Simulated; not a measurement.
# CaO (Lime, Fm-3m): zone-centre modes under pressure, part 2 of 3

Wanted: Grüneisen parameters and pressure coefficients of the modes of CaO (Lime, Fm-3m).

DFT PBE, scalar-relativistic, plane waves, PAW; PAW set soft_1.

So far. Step 3 (Tight relaxation): The forces vanish by symmetry and the pressure is -0.005 GPa, within the tolerances set. The cell now holds 14.09 Å³/atom.

## Step 4: Zone-centre response at rest

The modes at rest are the reference of the series, and the response to a field gives the dielectric tensor and the Born charges.

File input.yaml:

```yaml
crystal:
  lattice:
    - [0.0, 2.415402523, 2.415402523]
    - [2.415402523, 0.0, 2.415402523]
    - [2.415402523, 2.415402523, 0.0]
  atoms:
    - { symbol: O, position: [0.5, 0.5, 0.5] }
    - { symbol: Ca, position: [0.0, 0.0, 0.0] }
kpoints:
  mp_grid: { grid: [8, 8, 8] }
hamiltonian:
  xc: pbe
  pseudopotentials: { kind: paw, paw: { folder: soft_1 } }
scf:
  occupations: { method: fixed }
output:
  eigenvalues: true
phonons:
  method: dfpt
  dielectric: true
  rigid_motions: translations
  raman: true
```

Launch:

```sh
> dft run input.yaml --threads 4 --pin off --max-ram 10240MiB --backend cpu --events-out ev --progress --plain --runs-dir out
```

Numbers of over 12 decimals in the logs are rounded to 6 here.

Output:

```text
[...]
Crystal: 2 atoms, lattice volume = 28.184 Å³
Basis set: ecut = 420 eV, 537 PW (Γ), exchange–correlation on 48×48×48 points (8 copies of the dense FFT grid, shifted against one another)
Bands: 12, of which v1, the nominal top of the filled ones, is band 8 counted from 1 (7 counted from 0)
Symmetry: 48 space group operations
k-points: 59 of 512 (irreducible under 8 space group operations, time reversal used)
[...]
SCF iter   1: F=—  HF=-2388.341670 eV  |F-HF|=—  |Δ(HF+E_count)|=         —  Δρ=1.03e-1  dr2=2.74e0  ethr=3.10e-3  ⟨swp⟩=4.3  Hψ=4154  notcnv=0  defer=4
[...]
SCF iter   8: F=-2387.728563 eV  HF=-2387.728563 eV  |F-HF|=3.91e-11  |Δ(HF+E_count)|=   5.13e-9  Δρ=5.72e-7  dr2=7.63e-11  ethr=1.00e-12  ⟨swp⟩=6.7  Hψ=5139  notcnv=0
SCF 1 converged in 8 iterations: F = -2387.728563 eV  dr2 = 7.63e-11
[...]
DFPT response loops at Γ: preconditioner auto → none (the input reference at scf.mixing.eps_inf says where Resta's filter doesn't serve); β = 0.50; Broyden in place of MSR1
── the response to a field inside a basis, on 8×8×8 k-points: an SCF that follows is theirs, and a resumed run solves both again ──
Bands: 9, of which v1, the nominal top of the filled ones, is band 8 counted from 1 (7 counted from 0)
k-points: 60 of 512 (irreducible under 12 space group operations)
[...]
Eigensolver: Dense (60 Hₖ)
SCF iter   1: F=—  HF=-2387.728537 eV  |F-HF|=—  |Δ(HF+E_count)|=         —  Δρ=3.19e-4  dr2=4.60e-6  ethr=1.00e-1
[...]
SCF iter   6: F=-2387.728542 eV  HF=-2387.728542 eV  |F-HF|=2.27e-12  |Δ(HF+E_count)|=  3.72e-10  Δρ=9.22e-8  dr2=5.87e-13  ethr=1.21e-12
SCF 1 converged in 6 iterations: F = -2387.728542 eV  dr2 = 5.87e-13
[...]
SCF converged after 8 iterations
Free energy (F): -2387.728563 eV
[...]
Internal energy: -2387.728563 eV  (E = F + TS)
E sigma→0 (E₀):  -2387.728563 eV
Fermi energy:    7.535910 eV
[...]
--- Band table (eV; the first three rows and the last of 59) ---
  k-point 0: bands = [... 4 lower, -7.9512, 7.5359, 7.5359, 7.5359, 12.1433, 13.7349, 13.7349, 13.7349]
  k-point 1: bands = [... 4 lower, -7.7471, 7.0088, 7.3328, 7.3328, 12.8230, 13.6929, 13.9925, 13.9925]
  k-point 2: bands = [... 4 lower, -7.3260, 6.0262, 6.8965, 6.8965, 13.7504, 14.2749, 14.6679, 14.6679]
  k-point 58: bands = [... 4 lower, -7.3591, 6.2804, 6.4804, 6.4804, 13.8102, 13.8102, 15.8194, 16.9710]
--- Phonons (Γ-DFPT): 2 representative perturbations + reference, on 59 of 512 k-points (Σ response iterations 7) ---
  k mesh reduced under 8 symmetry operations, with k and −k counted as one. Each operation leaves every solved perturbation unchanged. A smaller set is not considered because the run solves the response to a homogeneous field
  ASR residual: 4.778e-4 → 0.000e0 eV/Å²; symmetrization residual: 9.648e-8 eV/Å²
  ASR residual per site (eV/Å²): 4.78e-4 4.38e-5
  Γ frequencies (cm⁻¹): 0.00 0.00 0.00 255.10 255.10 255.10
  ε∞ (high-frequency dielectric tensor):
        3.786951     0.000000     0.000000
        0.000000     3.786951    -0.000000
        0.000000    -0.000000     3.786951
  ε⁰ (static dielectric tensor: ions relaxed, cell fixed):
       16.765653     0.000000     0.000000
        0.000000    16.765653    -0.000000
        0.000000    -0.000000    16.765653
  ε⁰ − ε∞ (ionic part):
       12.978702     0.000000     0.000000
        0.000000    12.978702     0.000000
        0.000000     0.000000    12.978702
  softest optical mode at Γ: 255.10 cm⁻¹; the repairs (sum rule, projections) moved no ω² at Γ by more than (2.85 cm⁻¹)²
  Born effective charges Z* (e; rows j = field, columns β = displacement):
    site 0:
        -2.35190    0.00000   -0.00000
        -0.00000   -2.35190    0.00000
        -0.00000   -0.00000   -2.35190
    site 1:
         2.35190   -0.00000    0.00000
         0.00000    2.35190   -0.00000
         0.00000    0.00000    2.35190
  Z* charge neutrality: 3.467e-4 e pre-enforcement
  solved inside a basis spanned on kpoints, on 8×8×8 k-points: ε∞ is read to err by 8.7e-3, Z* by 1.1e-2 e (field_mesh: kpoints solves on kpoints); Z* is corrected for what the basis lacks
  Raman tensors (in the event stream and the table raman_tensors.tsv): an entry may err by 4.3e-4 Å², one of the second-order susceptibility by 3.1e-20 pm/V (basis, points and sum rule); their sum over the sites missed zero by 8.294e-22 Å² ahead of its enforcement
  optical modes at Γ without the LO–TO term, one row a degenerate level:
      ω (cm⁻¹)  modes    IR ((D/Å)²/amu)  static Raman (Å⁴/amu)  depolarisation
        255.10      3            33.4818                 0.0000               —
  optical modes at Γ + LO–TO along q̂ = [1.0000, 0.0000, 0.0000]:
      ω (cm⁻¹)  modes    IR ((D/Å)²/amu)  static Raman (Å⁴/amu)  depolarisation
        255.10      2            22.3212                 0.0000               —
        536.75      1            11.1606                 0.0000               —
  optical modes at Γ + LO–TO along q̂ = [0.0000, 1.0000, 0.0000]:
      ω (cm⁻¹)  modes    IR ((D/Å)²/amu)  static Raman (Å⁴/amu)  depolarisation
        255.10      2            22.3212                 0.0000               —
        536.75      1            11.1606                 0.0000               —
  optical modes at Γ + LO–TO along q̂ = [0.0000, 0.0000, 1.0000]:
      ω (cm⁻¹)  modes    IR ((D/Å)²/amu)  static Raman (Å⁴/amu)  depolarisation
        255.10      2            22.3212                 0.0000               —
        536.75      1            11.1606                 0.0000               —
```

It took 28 s on 4 threads of Arm Neoverse V1, shared host; peak memory 0.56 GiB; 1.8 min of CPU time.

In the SCF lines HF is the Harris–Foulkes energy and dr2 the Hartree energy of the density residual, in eV; the loop may stop once dr2 is under the threshold and the program's other checks hold. Hψ counts applications of the Hamiltonian.

Numbers from this step:

```yaml
sum_rule_residual_before_enforcement: 4.78e-4 eV/Å²
miss_of_the_charge_sum_rule: 3.47e-4 e
estimated_error_of_the_dielectric_tensor: 0.008675
estimated_error_of_the_born_charges: 0.01065 e
point_group: m-3m
highest_optical_mode_at_the_zone_centre_no_lo_to_term: 255.1 cm⁻¹
lowest_optical_zone_centre_mode: 255.1 cm⁻¹
mean_high_frequency_dielectric_constant: 3.787
largest_born_charge_third_of_the_trace: -2.352 e
mean_static_dielectric_constant: 16.77
top_of_the_zone_centre_spectrum_with_the_field: 536.8 cm⁻¹
```

Without the LO-TO term. Patterns of degenerate modes are one choice out of their space. The modes at Γ (shares of kinetic energy by element, %):

```csv
mode,frequency (cm⁻¹),symmetry,O %,Ca %
1,0.0,acoustic,29,71
2,0.0,acoustic,29,71
3,0.0,acoustic,29,71
4,255.1,T1u,71,29
5,255.1,T1u,71,29
6,255.1,T1u,71,29
```

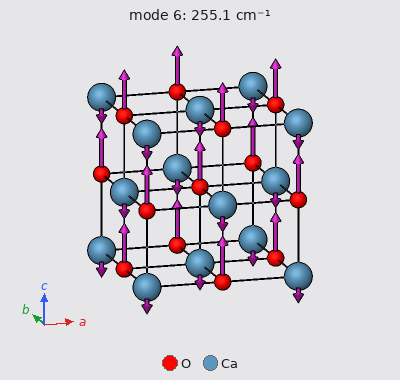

Displacement patterns of mode 6 at Γ; arrows are exaggerated. Some periodic images of atoms are drawn too.

Optical modes at the zone centre, without and with the macroscopic field of the longitudinal modes; each column is sorted by frequency, so a row need not hold one and the same mode. Modes with and without the field, by row:

```
rank among optical modes  no field (cm⁻¹)  q along (1, 0, 0) (cm⁻¹)
                       1            255.1                     255.1
                       2            255.1                     255.1
                       3            255.1                     536.8
```

Born charge (rows field, columns displacement) (e), principal values of the symmetric part by kind of site:

| atom | atoms with these values | low | middle | high | mean |
| --- | --- | --- | --- | --- | --- |
| O1 | 1 | -2.35 | -2.35 | -2.35 | -2.35 |
| Ca2 | 1 | 2.35 | 2.35 | 2.35 | 2.35 |

In full for Ca2:

```
2.35 0.00 0.00
0.00 2.35 0.00
0.00 0.00 2.35
```

High-frequency dielectric tensor:

```
3.79 0.00 0.00
0.00 3.79 0.00
0.00 0.00 3.79
```

Static dielectric tensor (ions relaxed, fixed cell):

```
16.77  0.00  0.00
 0.00 16.77  0.00
 0.00  0.00 16.77
```

Transverse modes. Infrared lines, with heights relative to the strongest:

| position (cm⁻¹) | label | relative intensity |
| --- | --- | --- |
| 255 | T1u | 100 |

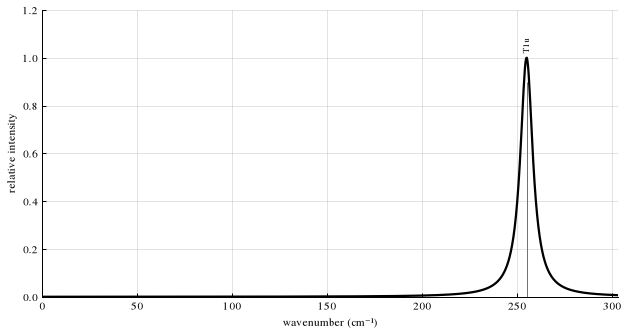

The infrared spectrum, broadened with Lorentzians of width 8 cm⁻¹; bars mark the lines.

Before it was imposed, the acoustic sum rule was missed by 4.8e-4 eV/Å² and the charge sum rule by 3.5e-4 e. Small misses are needed for a sound result but don't prove that mesh and cutoff are converged. The lowest optical mode is real, 255 cm⁻¹.

## Step 5: Ground state of a member: 1.06 times the volume at rest

The cell is set to 1.06 times the volume at rest; symmetry leaves nothing else free, so this is a single point.

input.yaml, the sections that differ from step 4:

```yaml
crystal:
  lattice:
    - [0.0, 2.4627753837, 2.4627753837]
    - [2.4627753837, 0.0, 2.4627753837]
    - [2.4627753837, 2.4627753837, 0.0]
  atoms:
    - { symbol: O, position: [0.5, 0.5, 0.5] }
    - { symbol: Ca, position: [0.0, 0.0, 0.0] }
output:
  forces: true
  stress: true
  eigenvalues: true
# kpoints, hamiltonian, scf: as in step 4
# phonons: removed
```

Output:

```text
[...]
Crystal: 2 atoms, lattice volume = 29.875 Å³
Basis set: ecut = 420 eV, 561 PW (Γ), exchange–correlation on 48×48×48 points (8 copies of the dense FFT grid, shifted against one another)
Bands: 12, of which v1, the nominal top of the filled ones, is band 8 counted from 1 (7 counted from 0)
Symmetry: 48 space group operations
[...]
k-points: 29 of 512
[...]
SCF iter   1: F=—  HF=-2388.371685 eV  |F-HF|=—  |Δ(HF+E_count)|=         —  Δρ=1.06e-1  dr2=3.10e0  ethr=3.10e-3  ⟨swp⟩=4.2  Hψ=2031  notcnv=0  defer=3
[...]
SCF iter   8: F=-2387.698492 eV  HF=-2387.698492 eV  |F-HF|=1.68e-9  |Δ(HF+E_count)|=   1.26e-8  Δρ=2.24e-6  dr2=2.18e-9  ethr=3.93e-10  ⟨swp⟩=2.0  Hψ=1131  notcnv=0
SCF 1 converged in 8 iterations: F = -2387.698492 eV  dr2 = 2.18e-9
[...]
SCF converged after 8 iterations
Free energy (F): -2387.698492 eV
[...]
Internal energy: -2387.698492 eV  (E = F + TS)
E sigma→0 (E₀):  -2387.698492 eV
Fermi energy:    6.922834 eV
[...]
--- Stress (GPa, compression-positive) ---
       -5.413801       0.000000       0.000000
       -0.000000      -5.413801      -0.000000
        0.000000       0.000000      -5.413801
  P = ⅓ Tr σ = -5.4138 GPa (-54.138 kbar)
--- Band table (eV; the first three rows and the last of 29) ---
  k-point 0: bands = [... 4 lower, -8.4563, 6.9228, 6.9228, 6.9228, 11.0790, 12.9689, 12.9689, 12.9689]
  k-point 1: bands = [... 4 lower, -8.2998, 6.4120, 6.7395, 6.7395, 11.7483, 12.9236, 13.2080, 13.2080]
  k-point 2: bands = [... 4 lower, -7.9613, 5.4776, 6.3437, 6.3437, 12.9306, 13.1971, 13.8334, 13.8334]
  k-point 28: bands = [... 4 lower, -7.9563, 5.7518, 5.8754, 5.8754, 13.0119, 13.0119, 14.8102, 15.9655]
```

The job ended after 0.4 s (4 threads; peak memory 0.26 GiB; 1.1 s of CPU time).

Numbers from this step:

- pressure: -5.414 GPa
- gap on the k-mesh: 3.659 eV
- volume per atom: 14.94 Å³

The forces vanish by symmetry, at a pressure of -5.41 GPa.

## Step 6: Modes of this member: 1.06 times the volume at rest

The zone-centre modes follow for 1.06 times the volume at rest, with the response to a field.

input.yaml: that of step 5 with these lines changed.

```diff
@@ -16,4 +16,6 @@
 output:
-  forces: true
-  stress: true
   eigenvalues: true
+phonons:
+  method: dfpt
+  dielectric: true
+  rigid_motions: translations
```

Output:

```text
[...]
Crystal: 2 atoms, lattice volume = 29.875 Å³
Basis set: ecut = 420 eV, 561 PW (Γ), exchange–correlation on 48×48×48 points (8 copies of the dense FFT grid, shifted against one another)
Bands: 12, of which v1, the nominal top of the filled ones, is band 8 counted from 1 (7 counted from 0)
Symmetry: 48 space group operations
k-points: 59 of 512 (irreducible under 8 space group operations, time reversal used)
[...]
SCF iter   1: F=—  HF=-2388.371685 eV  |F-HF|=—  |Δ(HF+E_count)|=         —  Δρ=1.06e-1  dr2=3.10e0  ethr=3.10e-3  ⟨swp⟩=4.4  Hψ=4155  notcnv=0  defer=5
[...]
SCF iter   9: F=-2387.698492 eV  HF=-2387.698492 eV  |F-HF|=2.46e-11  |Δ(HF+E_count)|=  3.08e-10  Δρ=2.73e-7  dr2=2.86e-11  ethr=1.00e-12  ⟨swp⟩=8.0  Hψ=4608  notcnv=0
SCF 1 converged in 9 iterations: F = -2387.698492 eV  dr2 = 2.86e-11
[...]
Bands: 9, of which v1, the nominal top of the filled ones, is band 8 counted from 1 (7 counted from 0)
k-points: 60 of 512 (irreducible under 12 space group operations)
[...]
Eigensolver: Dense (60 Hₖ)
SCF iter   1: F=—  HF=-2387.698439 eV  |F-HF|=—  |Δ(HF+E_count)|=         —  Δρ=3.01e-4  dr2=4.39e-6  ethr=1.00e-1
[...]
SCF iter   4: F=-2387.698444 eV  HF=-2387.698444 eV  |F-HF|=8.41e-9  |Δ(HF+E_count)|=   5.98e-8  Δρ=8.72e-6  dr2=6.93e-9  ethr=1.12e-8
SCF 1 converged in 4 iterations: F = -2387.698444 eV  dr2 = 6.93e-9
[...]
SCF converged after 9 iterations
Free energy (F): -2387.698492 eV
[...]
Internal energy: -2387.698492 eV  (E = F + TS)
E sigma→0 (E₀):  -2387.698492 eV
Fermi energy:    6.922874 eV
[...]
--- Band table (eV; the first three rows and the last of 59) ---
  k-point 0: bands = [... 4 lower, -8.4562, 6.9229, 6.9229, 6.9229, 11.0790, 12.9689, 12.9689, 12.9689]
  k-point 1: bands = [... 4 lower, -8.2998, 6.4120, 6.7395, 6.7395, 11.7483, 12.9236, 13.2080, 13.2080]
  k-point 2: bands = [... 4 lower, -7.9613, 5.4777, 6.3437, 6.3437, 12.9306, 13.1972, 13.8334, 13.8334]
  k-point 58: bands = [... 4 lower, -7.9563, 5.7518, 5.8754, 5.8754, 13.0119, 13.0119, 14.8102, 15.9655]
[...]
ASR residual: 2.029e-4 → 0.000e0 eV/Å²; symmetrization residual: 4.825e-7 eV/Å²
  ASR residual per site (eV/Å²): 2.03e-4 4.75e-7
  Γ frequencies (cm⁻¹): 0.00 0.00 0.00 212.78 212.78 212.78
  ε∞ (high-frequency dielectric tensor):
        3.776411    -0.000000    -0.000000
       -0.000000     3.776411    -0.000000
       -0.000000    -0.000000     3.776411
  ε⁰ (static dielectric tensor: ions relaxed, cell fixed):
       21.158377    -0.000000    -0.000000
       -0.000000    21.158377    -0.000000
       -0.000000    -0.000000    21.158377
  ε⁰ − ε∞ (ionic part):
       17.381967    -0.000000    -0.000000
       -0.000000    17.381967    -0.000000
       -0.000000    -0.000000    17.381967
[...]
Born effective charges Z* (e; rows j = field, columns β = displacement):
    site 0:
        -2.33738    0.00000    0.00000
         0.00000   -2.33738    0.00000
         0.00000   -0.00000   -2.33738
    site 1:
         2.33738   -0.00000   -0.00000
        -0.00000    2.33738   -0.00000
        -0.00000    0.00000    2.33738
  Z* charge neutrality: 1.419e-3 e pre-enforcement
  solved inside a basis spanned on kpoints, on 8×8×8 k-points, its susceptibility summed on 12×12×12: ε∞ is read to err by 8.9e-3, Z* by 1.1e-2 e (field_mesh: kpoints solves on kpoints); Z* is corrected for what the basis lacks
  optical modes at Γ without the LO–TO term, one row a degenerate level:
      ω (cm⁻¹)  modes    IR ((D/Å)²/amu)
        212.78      3            33.0696
  optical modes at Γ + LO–TO along q̂ = [1.0000, 0.0000, 0.0000]:
      ω (cm⁻¹)  modes    IR ((D/Å)²/amu)
        212.78      2            22.0464
        503.66      1            11.0232
  optical modes at Γ + LO–TO along q̂ = [0.0000, 1.0000, 0.0000]:
      ω (cm⁻¹)  modes    IR ((D/Å)²/amu)
        212.78      2            22.0464
        503.66      1            11.0232
  optical modes at Γ + LO–TO along q̂ = [0.0000, 0.0000, 1.0000]:
      ω (cm⁻¹)  modes    IR ((D/Å)²/amu)
        212.78      2            22.0464
        503.66      1            11.0232
```

Run time: 7.2 s. Hardware: 4 threads; peak memory 0.38 GiB; 26 s of CPU time.

This step gave:

```
sum-rule residual before enforcement                    : 2.03e-4 eV/Å²
miss of the charge sum rule                             : 0.001419 e
estimated error of the dielectric tensor                : 0.008861
estimated error of the Born charges                     : 0.01150 e
highest optical mode at the zone centre (no LO-TO term) : 212.8 cm⁻¹
lowest optical zone-centre mode                         : 212.8 cm⁻¹
mean high-frequency dielectric constant                 : 3.776
largest Born charge (third of the trace)                : -2.337 e
mean static dielectric constant                         : 21.16
top of the zone-centre spectrum with the field          : 503.7 cm⁻¹
```

Without the LO-TO term. Patterns of degenerate modes are one choice out of their space. The modes at Γ (shares of kinetic energy by element, %):

| mode | frequency (cm⁻¹) | symmetry | O % | Ca % |
| --- | --- | --- | --- | --- |
| 1 | 0.0 | acoustic | 29 | 71 |
| 2 | 0.0 | acoustic | 29 | 71 |
| 3 | 0.0 | acoustic | 29 | 71 |
| 4 | 212.8 | T1u | 71 | 29 |
| 5 | 212.8 | T1u | 71 | 29 |
| 6 | 212.8 | T1u | 71 | 29 |

Transverse modes. Lines of the infrared spectrum (strongest = 100):

| position (cm⁻¹) | label | relative intensity |
| --- | --- | --- |
| 213 | T1u | 100 |

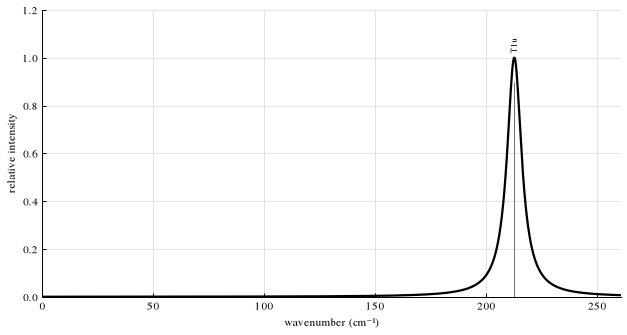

The infrared spectrum, broadened with Lorentzians of width 8 cm⁻¹; bars mark the lines.

The optical mode without the LO-TO term lies at 212.8 cm⁻¹.

Between step 4 and this run (volume ratio 1.06) the value for the highest optical mode at the zone centre (no LO-TO term) moves from 255 cm⁻¹ to 213 cm⁻¹ (-17 %).

## Step 7: Ground state of a member: 0.9 times the volume at rest

The cell is set to 0.9 times the volume at rest; symmetry leaves nothing else free, so this is a single point.

input.yaml, the sections that differ from step 6:

```yaml
crystal:
  lattice:
    - [0.0, 2.3320454955, 2.3320454955]
    - [2.3320454955, 0.0, 2.3320454955]
    - [2.3320454955, 2.3320454955, 0.0]
  atoms:
    - { symbol: O, position: [0.5, 0.5, 0.5] }
    - { symbol: Ca, position: [0.0, 0.0, 0.0] }
output:
  forces: true
  stress: true
  eigenvalues: true
# kpoints, hamiltonian, scf: as in step 6
# phonons: removed
```

Output:

```text
[...]
Crystal: 2 atoms, lattice volume = 25.365 Å³
Basis set: ecut = 420 eV, 531 PW (Γ), exchange–correlation on 48×48×48 points (8 copies of the dense FFT grid, shifted against one another)
Bands: 12, of which v1, the nominal top of the filled ones, is band 8 counted from 1 (7 counted from 0)
Symmetry: 48 space group operations
[...]
k-points: 29 of 512
[...]
--- Band table (eV; the first three rows and the last of 29) ---
  k-point 0: bands = [... 4 lower, -6.9404, 8.7483, 8.7483, 8.7483, 14.2567, 15.1979, 15.1979, 15.1979]
  k-point 1: bands = [... 4 lower, -6.6039, 8.1894, 8.5025, 8.5025, 14.9399, 15.1791, 15.4917, 15.4917]
  k-point 2: bands = [... 4 lower, -5.9960, 7.1148, 7.9817, 7.9817, 15.2798, 16.2657, 16.2657, 16.4485]
  k-point 28: bands = [... 4 lower, -6.1280, 7.3214, 7.7028, 7.7028, 15.3431, 15.3431, 17.7820, 18.9071]
[key lines of the parts left out:]
SCF converged after 7 iterations
Free energy (F): -2387.616876 eV
Fermi energy:    8.748320 eV
P = ⅓ Tr σ = 13.9540 GPa (139.540 kbar)
```

The job ended after 0.35 s (4 threads; peak memory 0.26 GiB).

Numbers from this step:

```
pressure          : 13.95 GPa
gap on the k-mesh : 3.611 eV
volume per atom   : 12.68 Å³
```

The forces vanish by symmetry, at a pressure of 13.95 GPa.

(Continued in part 3 of 3.)

[Logs are printed without paths, hosts, clocks, repeated set-up lines and the standing remarks that a program may print on its own settings, such as how far it seeks lower states.]

[Hosts, paths, dates, database ids (printed as entryN), source tags and the programs' standing remarks are cut or masked in the printed files.]
